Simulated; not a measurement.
# The crystal structure of La₃TaO₇

La₃TaO₇ in the orthorhombic space group Cmcm, with a = 11.108 Å, b = 7.509 Å and c = 7.741 Å. Cell and atoms were relaxed with PBEsol.

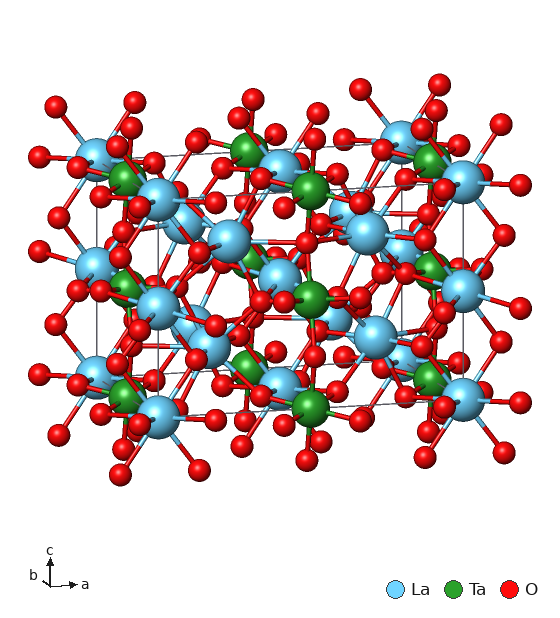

The frame is the conventional cell. Atoms beyond the cell are drawn where they complete the neighbours of those inside.

Of the 12 La atoms in the cell, 4 have eight O neighbours, four at 2.42 Å and four at 2.74 Å, at the corners of a distorted cube. The other 8 have seven O neighbours, six at 2.32–2.50 Å and one at 2.72 Å. Around each Ta lie six O, at the corners of an octahedron, 1.99 Å away. The TaO₆ octahedra share corners with one another. Taken together, the bonds run through the whole crystal in three dimensions.

The conventional cell holds 4 formula units in 645.6 Å³, which makes a density of 7.30 g/cm³. The structure is taken as given: this run doesn't tell whether it is the form that the compound takes at room conditions.

Cost of the run (cell relaxation, PBEsol, La3TaO7, 22 atoms, k-mesh 5×5×4, cutoff 420 eV): 4.7 min of wall time on 4 threads of Arm Neoverse N1, shared host.
